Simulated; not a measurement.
# Formation energy of V_S in CdS

An S vacancy (V_S) in CdS (P6₃mc), in a supercell of 72 atoms, by r²SCAN. Zero on the horizontal axis is the valence edge.

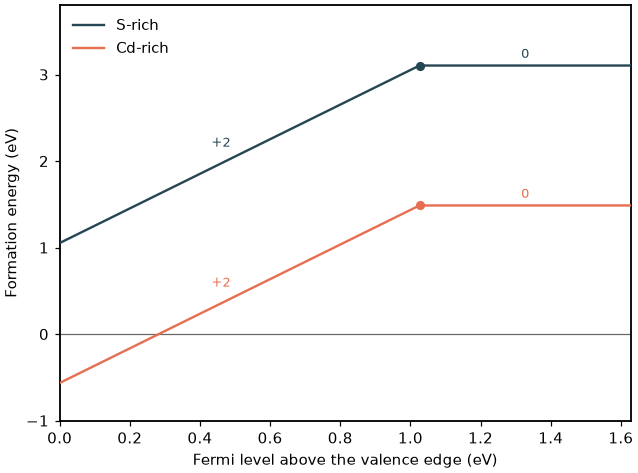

From the valence edge to the conduction edge the lowest charge state goes +2 → 0. The transition level is ε(+2/0) = 1.03 eV, counted from the valence edge. +1 is never the lowest state: the defect goes from +2 straight to 0, which is called negative-U behaviour. Going from S-rich to Cd-rich conditions lowers all formation energies by 1.62 eV and leaves the transition levels where they are. Under Cd-rich conditions the energy falls below zero for some positions of the Fermi level, where the crystal would take up the defect by itself. Each limit is set by that element alone; where another compound of these elements is stable, the true range is narrower. Charge states from +2 to −1 were run. In charge state −1 carriers would sit in a band of the host, so it is left out. The corrections for finite cell size reach 0.37 eV. The gap is 1.63 eV in r²SCAN, as a rule still less than the measured one.

Values given without a source come from calculations.

Measured cost of this study's runs, whether or not they are used above, on shared hosts:

| run | level | formula | atoms | charge | k-mesh | cutoff | hardware | runs | wall time |
| --- | --- | --- | --- | --- | --- | --- | --- | --- | --- |
| relaxation of atoms | r2SCAN, spin-polarised | Cd36S35 | 71 | -1 | 1×1×1 | 500 eV | 1 × NVIDIA H100 80GB HBM3 with 6 threads of AMD EPYC 7R13 (Zen 3) | 1 | 41 s |
| relaxation of atoms | r2SCAN | Cd36S35 | 71 | 0 | 1×1×1 | 500 eV | 1 × NVIDIA H100 80GB HBM3 with 6 threads of AMD EPYC 7R13 (Zen 3) | 1 | 17 s |
| relaxation of atoms | r2SCAN, spin-polarised | Cd36S35 | 71 | +1 | 1×1×1 | 500 eV | 1 × NVIDIA H100 80GB HBM3 with 6 threads of AMD EPYC 7R13 (Zen 3) | 1 | 40 s |
| relaxation of atoms | r2SCAN | Cd36S35 | 71 | +2 | 1×1×1 | 500 eV | 1 × NVIDIA H100 80GB HBM3 with 6 threads of AMD EPYC 7R13 (Zen 3) | 1 | 19 s |
| relaxation of atoms and bands | r2SCAN | CdS | 4 | 0 | 3×3×2 | 500 eV | 6 threads of AMD EPYC 7R13 (Zen 3) | 1 | 8 s |
| SCF and fields at the nuclei, from a saved state | r2SCAN, spin-polarised | Cd36S35 | 71 | -1 | 2×2×2 | 500 eV | 1 × NVIDIA H100 80GB HBM3 with 6 threads of AMD EPYC 7R13 (Zen 3) | 1 | 38 s |
| SCF, from a saved state | r2SCAN | Cd36S35 | 71 | 0 | 2×2×2 | 500 eV | 1 × NVIDIA H100 80GB HBM3 with 6 threads of AMD EPYC 7R13 (Zen 3) | 4 | 6.2 to 17 s each |
| SCF and fields at the nuclei, from a saved state | r2SCAN, spin-polarised | Cd36S35 | 71 | +1 | 2×2×2 | 500 eV | 1 × NVIDIA H100 80GB HBM3 with 6 threads of AMD EPYC 7R13 (Zen 3) | 1 | 49 s |
| SCF, from a saved state | r2SCAN | Cd36S35 | 71 | +2 | 2×2×2 | 500 eV | 1 × NVIDIA H100 80GB HBM3 with 6 threads of AMD EPYC 7R13 (Zen 3) | 1 | 21 s |
| SCF and bands | r2SCAN | CdS | 4 | 0 | 6×6×4 | 500 eV | 6 threads of AMD EPYC 7R13 (Zen 3) | 1 | 6.8 s |
| place-levels (post-processing) | r2SCAN | Cd36S35 | 71 | 0 | – | – | 6 threads of AMD EPYC 7R13 (Zen 3) | 1 | 0.44 s |

Each time is that of one step. Some steps read the files of earlier runs, which need not all be listed here.
